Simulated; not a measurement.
Single-point calculation of CH₇ClOSi

- system: CH₇ClOSi
- method: RKS PBE0-D4/def2-TZVPP

The geometry is a transition state. The reaction was set up to form Si1–O7 and H2–H6 and to break Si1–H2 and H6–O7 (atoms counted from 1 in the order of the input); sticks are drawn by distance alone. The geometry comes from this level: PBE0-D4/def2-TZVP.

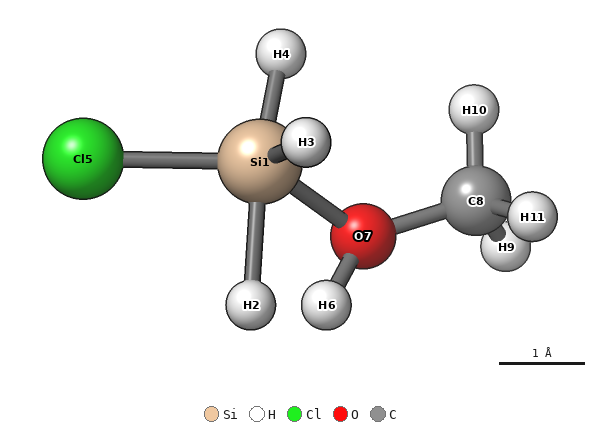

**Figure 1.** The structure (ball-and-stick view, seen at a tilt; atoms are numbered from 1 in the order of the input).

**Input file**
```yaml
crystal:
  periodic: [false, false, false]
  atoms:
    - {symbol: Si, position_ang: [-0.515332, -0.483507, -1.050897]}
    - {symbol: H, position_ang: [1.107921, -0.303760, -1.581624]}
    - {symbol: H, position_ang: [-0.284719, -1.919150, -0.759402]}
    - {symbol: H, position_ang: [-1.808860, -0.144161, -0.386732]}
    - {symbol: Cl, position_ang: [-1.108354, -0.128285, -3.013885]}
    - {symbol: H, position_ang: [1.196549, 0.189315, -0.601596]}
    - {symbol: O, position_ang: [0.397052, 0.566424, 0.129155]}
    - {symbol: C, position_ang: [0.283002, 0.554786, 1.549405]}
    - {symbol: H, position_ang: [0.686514, 1.486928, 1.942970]}
    - {symbol: H, position_ang: [-0.775914, 0.477028, 1.802043]}
    - {symbol: H, position_ang: [0.822143, -0.295618, 1.970463]}
basis:
  gaussian: {orbitals: def2-TZVPP}
hamiltonian: {xc: pbe0, dispersion: d4}
output: {orbitals: {seedname: orbitals}}
```

Run as:
```bash
dft run in.yaml --threads 4 --pin off --events-out ev --progress --plain --max-ram 9574MiB
```

**What the program printed**
```
Functional definition: PBE0
  name "PBE0"
  cite "Adamo & Barone, J. Chem. Phys. 110, 6158 (1999) doi:10.1063/1.478522"
  cite "Perdew, Burke & Ernzerhof, Phys. Rev. Lett. 77, 3865 (1996) doi:10.1103/PhysRevLett.77.3865"
  parent pbe
  parameter a = 0.25
  parameter kappa = 0.804
  parameter beta = 0.06672455060314922
  exchange = (1 - a)*pbe_x(kappa = kappa, mu = beta*pi^2/3) + a*exact_x
  correlation = pbe_c(beta = beta)
1360 factors; their error is unknown
mean field evaluation 1: about -23584.9255 eV, gradient 4.4e1 eV
mean field evaluation 2: about -23580.7442 eV, gradient 6.5e1 eV
mean field evaluation 4: about -23588.6719 eV, gradient 2.8e0 eV
mean field evaluation 8: about -23588.6901 eV, gradient 3.3e-2 eV
mean field evaluation 16: about -23588.7353 eV, gradient 2.5e-5 eV
mean field -23588.73530921 eV, -866.8700335945 hartree, gradient 2.5e-5 eV, S^2 0.000000; 0 other end points of the search recorded, 0 dependent functions left out
reference -23588.73534074 eV, -866.8700347530 hartree; 26, 26 occupied and 218, 218 virtual orbitals, 1360 factors
Total energy: -23588.91333418 eV, -866.8765758915 hartree
```

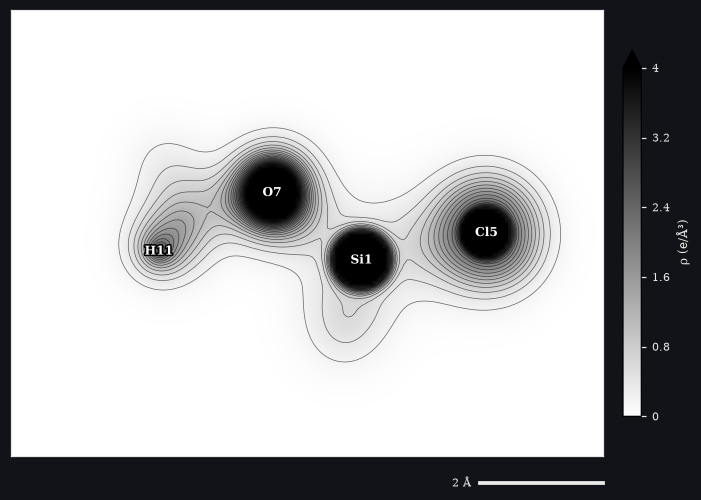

**Figure 2.** Total electron density on the plane of atoms Cl5, Si1 and O7. The section cuts through Si, Cl, O and H sites. Si–O (1.82 Å): ρ at the midpoint is about 0.79 e/Å³. Si–Cl (2.08 Å): ρ at the midpoint is about 0.86 e/Å³.

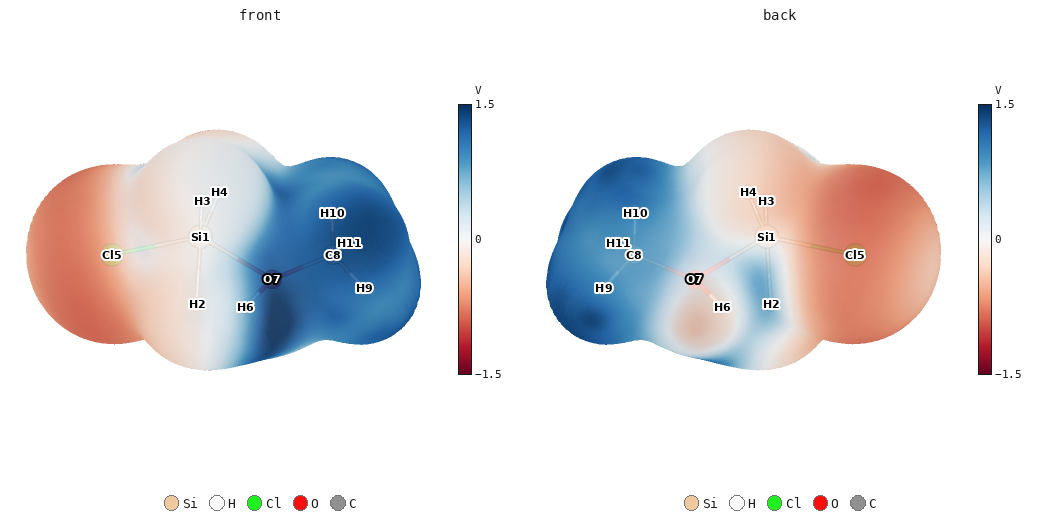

**Figure 3.** The electrostatic potential painted on the density surface at 0.002 e/bohr³, seen at a tilt and from behind; the colour scale runs from red (negative) to blue (positive).

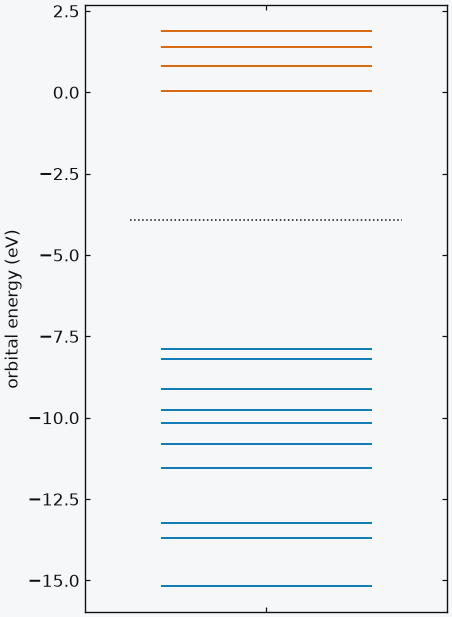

**Figure 4.** Orbital energies near the frontier; the dotted line parts filled from empty levels, and levels within 0.02 eV of each other stand side by side. Highest filled −7.90 eV, lowest empty 0.05 eV, 7.95 eV apart.

**Summary**

| quantity | value |
| --- | --- |
| outcome | converged |
| total energy | −23588.9133 eV |
| mean-field energy | −23588.7353 eV |
| dispersion energy | −0.1780 eV |
| SCF solution under orbital rotations | stable |
| HOMO | −7.90 eV |
| LUMO | 0.05 eV |
| hardware | 4 threads of Arm Neoverse V1, 23 GiB of memory available, shared host |
| wall time | 2.9 s (CPU time 11 s) |
| peak memory | 0.59 GiB |
